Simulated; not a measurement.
# Charge state −2 of Si_C in SiC (F-43m), part 2 of 2

One charge state (−2) of a antisite in SiC (F-43m), run in a cell of 54 host atoms with 1 C taken out and 1 Si put in.

Plane-wave PAW DFT, r2SCAN; relaxation and single points of a defect supercell at fixed charge in a uniform background.

So far: Set-up; Relaxation, r2SCAN.

## Step 3: Single point on the relaxed structure

Level of this step: plane-wave PAW DFT, r2SCAN; single point of a charged defect supercell on the structure relaxed with r2SCAN; PAW set soft_1.

This run also reports how far each state near the gap is spread.

File qm2.point/input.yaml:

```yaml
crystal:
  checkpoint: "../qm2.relax.run"
  host: checkpoint
total_charge: -2
basis:
  ecutwfc: 500
  xc_grid: 2
hamiltonian:
  xc: r2scan
  pseudopotentials: { kind: paw, paw: { folder: soft_1 } }
kpoints:
  mp_grid: { grid: [2, 2, 2], shift: [0.5, 0.5, 0.5] }
scf:
  occupations: { method: fixed }
  max_iter: 100
output:
  forces: true
  eigenvalues: true
  charged_corrections:
    epsilon: 7.06
    static_epsilon: 10.43
    defect_position: [0.416667, 0.416667, 0.416667]
  eigenstates: { localisation: true }
  populations: true
  band_densities: [{ bands: [v1, v1] }, { bands: [c1, c1] }]
  write_density: true
  write_potential: true
  volumetric_format: npy
  elf: true
checkpoint:
  read: "../qm2.relax.run"
  write: "../qm2.point.run"
  compress: false
  write_wavefunctions: false
  write_every: 100000
```

Started as:

```console
dft run input.yaml --threads 4 --pin off --max-ram 7536MiB --backend cpu --events-out ev --progress --plain --runs-dir out
```

Numbers of over 12 decimals in the logs are rounded to 6 here.

Log:

```text
[...]
Warning: at least one further symmetry operation maps every atom of the structure, as the run holds it, onto an atom to within 4.96e-5 (fractional), and is not used: no operation is sought that the atoms, as the run holds them, miss by more than 2.00e-5, [...]
crystal.checkpoint: the structure is that of <dir>, a `relax` run, at its step 7: its result, under r2scan at a charge of -2 e; 54 atoms read, 0 with a starting moment; crystal.structure_sha256 for this input is
[...]
Crystal: 54 atoms, lattice volume = 558.142 Å³
Basis set: ecut = 500 eV, 14163 PW (Γ), exchange–correlation on 144×144×144 points (8 copies of the dense FFT grid, shifted against one another)
Bands: 163, of which v1, the nominal top of the filled ones, is band 109 counted from 1 (108 counted from 0)
Symmetry: 1 space group operations
[...]
k-points: 4 of 8 (time reversal used)
[...]
SCF iter   1: F=—  HF=-24424.994210 eV  |F-HF|=—  |Δ(HF+E_count)|=         —  Δρ=1.41e-6  dr2=1.15e-8  dr2_τ=2.89e-10  ethr=1.67e-11  ⟨swp⟩=3.0  Hψ=1527  notcnv=0
[...]
SCF iter   2: F=-24424.994210 eV  HF=-24424.994210 eV  |F-HF|=3.58e-9  |Δ(HF+E_count)|=   5.24e-9  Δρ=9.21e-7  dr2=4.79e-9  dr2_τ=4.32e-11  ethr=5.29e-12  ⟨swp⟩=7.2  Hψ=3180  notcnv=0
SCF 1 converged in 2 iterations: F = -24424.994210 eV  dr2 = 4.79e-9
[...]
SCF converged after 2 iterations
Free energy (F): -24424.994210 eV
[...]
Internal energy: -24424.994210 eV  (E = F + TS)
E sigma→0 (E₀):  -24424.994210 eV
Fermi energy:    12.083625 eV
[...]
--- Forces (eV/Å), atoms counted from 1 ---
  atom   1  Si    -0.00151815    -0.00158261    -0.00237838
  atom   2  C      0.00042997     0.00025416     0.00031388
  [... 23 atoms left out ...]
  atom  26  C      0.00074462    -0.00126111    -0.00182739
  atom  27  Si     0.00094869     0.00467034     0.00474339
  atom  28  Si    -0.00611397    -0.00617630    -0.00425850
  atom  29  Si    -0.00406753    -0.00457098     0.00118601
  [... 2 atoms left out ...]
  atom  32  C      0.00099575    -0.00137449     0.00013648
  atom  33  Si    -0.00039400     0.00068791    -0.00058229
  [... 6 atoms left out ...]
  atom  40  C     -0.00003640    -0.00083755     0.00078460
  [... 3 atoms left out ...]
  atom  44  C     -0.00080370    -0.00251495    -0.00072718
  atom  45  Si     0.00009059     0.00381812    -0.00143029
  atom  46  C     -0.00033005    -0.00042641    -0.00010437
  [... 8 atoms left out ...]
  max |Σ_I F_I| component: 2.13e-3 eV/Å
--- Charged-cell corrections in eV (Makov–Payne, q = -2.000 e, ε = 7.060 of the electrons, 10.430 with the ions) ---
[...]
E_corr1          = +1.430985  (monopole, q²α_M/2εL)
  F Makov-Payne    = n/a  (the rows are of the electrons' constant alone; dft place-levels tells what screens the charge)
[...]
--- Band table (eV) ---
[...]
[... further k-points left out ...]
--- Löwdin populations: 54 sites ---
  site symbol       q [e]
     0     Si      2.9891
     1      C      5.0052
  [... 23 atoms left out ...]
    25      C      4.9974
    26     Si      3.2140
    27     Si      4.2301
    28     Si      3.2099
  [... 2 atoms left out ...]
    31      C      4.9934
    32     Si      3.2099
  [... 6 atoms left out ...]
    39      C      4.9934
  [... 3 atoms left out ...]
    43      C      4.9934
    44     Si      3.2099
    45      C      4.9972
  [... 8 atoms left out ...]
  spilling = 0.011566 (of n_electrons = 218.000000)
--- Band densities, each state counted as filled ---
  window                                       electrons  max residual (eV)  cut levels
  bands: [v1, v1]                               2.000000             3.0e-9           0
  bands: [c1, c1]                               2.000000             6.4e-5           1
```

It took 25 s on 4 threads of Arm Neoverse V1, shared host; peak memory 2.3 GiB; 98 s of CPU time.

From eigenstates.tsv, first k-point; energies on the run's zero. The participation number counts the atoms that a state is spread over, of 54; bands count from 0.

| spin | band | energy (eV) | occupation | participation | largest share on | share |
| --- | --- | --- | --- | --- | --- | --- |
| both | 103 | 9.094 | 2.00 | 31.4 | C52 | 0.05 |
| both | 104 | 9.094 | 2.00 | 31.4 | C6 | 0.05 |
| both | 105 | 9.607 | 2.00 | 10.1 | Si28 | 0.23 |
| both | 106 | 10.105 | 2.00 | 10.9 | Si28 | 0.21 |
| both | 107 | 10.106 | 2.00 | 10.9 | Si28 | 0.21 |
| both | 108 | 12.084 | 2.00 | 47.6 | Si27 | 0.05 |
| both | 109 | 12.246 | 0.00 | 49.5 | Si19 | 0.03 |
| both | 110 | 12.246 | 0.00 | 49.5 | Si3 | 0.03 |
| both | 111 | 12.933 | 0.00 | 46.6 | Si27 | 0.04 |
| both | 112 | 13.003 | 0.00 | 48.8 | Si28 | 0.04 |
| both | 113 | 13.004 | 0.00 | 48.8 | Si28 | 0.04 |

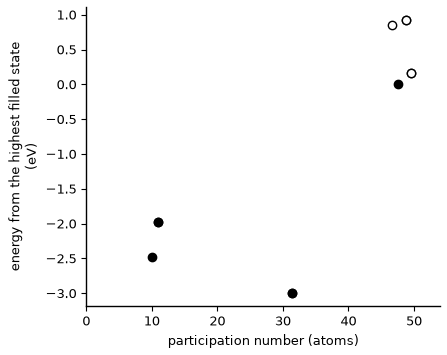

States next to the filling edge at the first k-point: energy against spread. Filled marks are occupied, open marks empty.

Under r2SCAN at the first k-point of a 2×2×2 shifted mesh, the highest filled state is spread over 48 of 54 atoms, and the lowest empty one, 0.16 eV above it, is spread over 49 of 54 atoms.

Valence electrons by atom (Löwdin), nearest atoms first, with the excess over far atoms of the same element, which can also hold differences between inequivalent host sites (the log counts sites from 0):

| atom | distance from the centre (Å) | electrons | excess |
| --- | --- | --- | --- |
| Si28 | 0.01 | 4.230 | 1.248 |
| Si45 | 2.12 | 3.210 | 0.228 |
| Si33 | 2.13 | 3.210 | 0.228 |
| Si29 | 2.13 | 3.210 | 0.228 |
| Si27 | 2.15 | 3.214 | 0.232 |
| C44 | 3.12 | 4.993 | -0.002 |
| C40 | 3.13 | 4.993 | -0.002 |
| C32 | 3.13 | 4.993 | -0.002 |

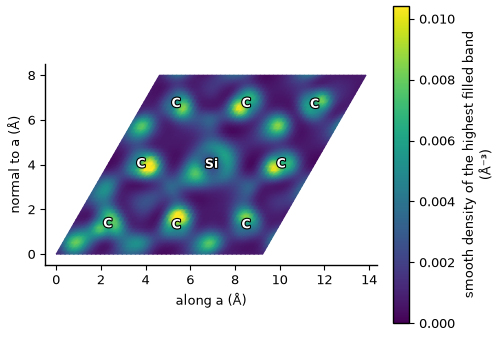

Smooth density of the highest filled band in the ac plane at fractional y = 0.417, through the centre, with atoms of C and Si within 0.45 Å of it.

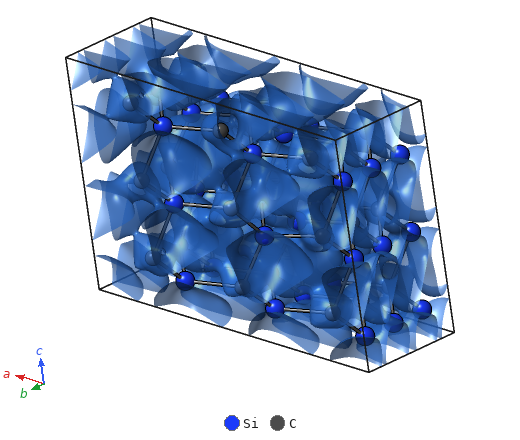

Surface of smooth density of the highest filled band = 0.0035 Å⁻³, which holds about 70 % of the integral of its size.

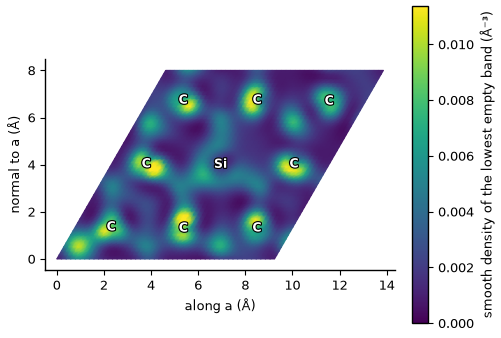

Smooth density of the lowest empty band in the ac plane at fractional y = 0.417, through the centre, with atoms of C and Si within 0.45 Å of it.

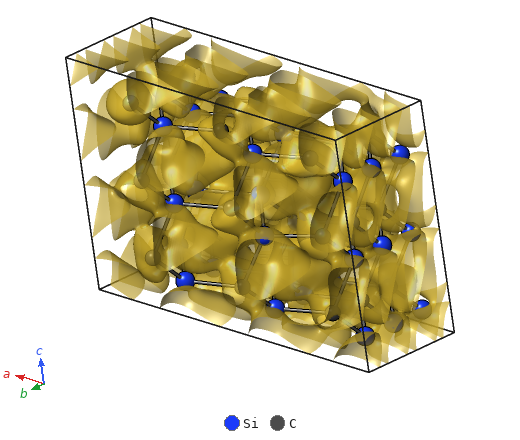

Surface of smooth density of the lowest empty band = 0.0035 Å⁻³, which holds about 70 % of the integral of its size.

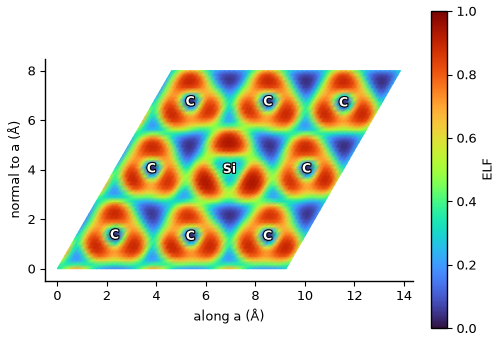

ELF in the ac plane at fractional y = 0.417, through the centre, with atoms of C and Si within 0.45 Å of it. It is the smooth field of the valence electrons, not physical close to the nuclei.

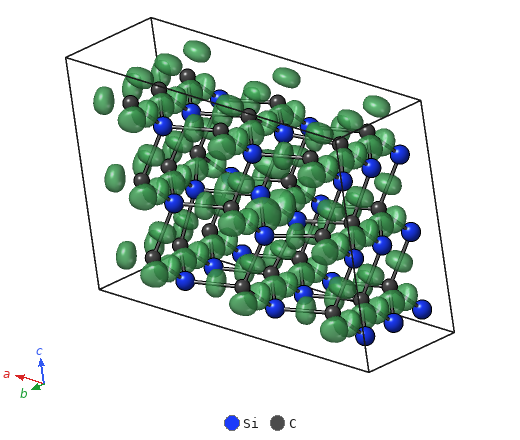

Surface of ELF = 0.85.

From the caveats of place-levels on the r2SCAN run of this state at a 2×2×2 shifted mesh, each cut to its opening words:

- charge −2: it parts from the run at its places by a charge that spreads by about 3 Å along one vector (1.3 Å or more is wide), by its potential at epsilon 7.06, taken for [...]
- charge −2: a band-filling correction moves a carrier to the host's band edge, which changes its energy by -1.649 eV
- charge −2: its alignment with the host at atomic sites is doubtful: the mean over the far sites moves by +0.0983 eV from their farther parts to their nearer, more than [...]

## Step 4: Summary of results

* charge: −2
* total moment: none, the run has no spin polarisation
* energy gained in the first finished relaxation of this state as set up: 5.66 eV, from the randomly displaced start
* largest displacement from the ideal sites: 0.26 Å
* neighbours of Si28: Si 2.13, Si 2.13, Si 2.13, Si 2.14, C 3.12, C 3.12, C 3.12, C 3.13, C 3.13, C 3.13, C 3.13, C 3.13, C 3.13, C 3.14 Å
* move of Si28 off its site: 0.01 Å
* highest filled state at the first k-point: spread over 48 of 54 atoms
* lowest empty state at the first k-point: 0.16 eV above it, spread over 49 of 54 atoms

In words: At charge −2 the cell relaxes by 5.66 eV from its start (a figure that depends in part on that start) in its first finished relaxation; after the last one (r2SCAN) atoms stand up to 0.26 Å from the ideal sites; at the first k-point the highest filled state is spread over 48 of 54 atoms and the lowest empty one lies 0.16 eV above it. place-levels (r2SCAN) holds charge −2 at 0 μB (lowest) and 2 μB (0.81 eV over the lowest), and puts (−1/−2) at 1.75 eV (with band filling) (no change of the lowest state) above the valence top, with a gap of 1.71 eV. The energy fell by 5.662 eV from the randomly displaced start; against the sites as typed, Si27 ends farthest off, by 0.26 Å, once the mean shift is taken out. Against a neutral run at the same places, place-levels reads the difference in charge as wide (3.01 Å where it is widest against the cell, wide from 1.31 Å); the carrier so read can be that of either run. Under r2SCAN at a 2×2×2 shifted mesh, the place-levels run that reads this state adds a band-filling term of -1.65 eV, which it does where it finds carriers beyond a band edge of the host. Limits: r2SCAN makes the gap too small and tends to spread out bound carriers.

[Logs are printed without paths, hosts, clocks, repeated set-up lines and the standing remarks that a program may print on its own settings, such as how far it seeks lower states.]

[Hosts, paths, dates, database ids (printed as entryN), source tags and the programs' standing remarks are cut or masked in the printed files.]

[A defect's name tells the site on which it was built; relaxed atoms can leave that site.]

[For some hosts the program warned that the k-mesh of the response run may be too coarse for force constants and the static dielectric constant; such warnings are not shown here.]
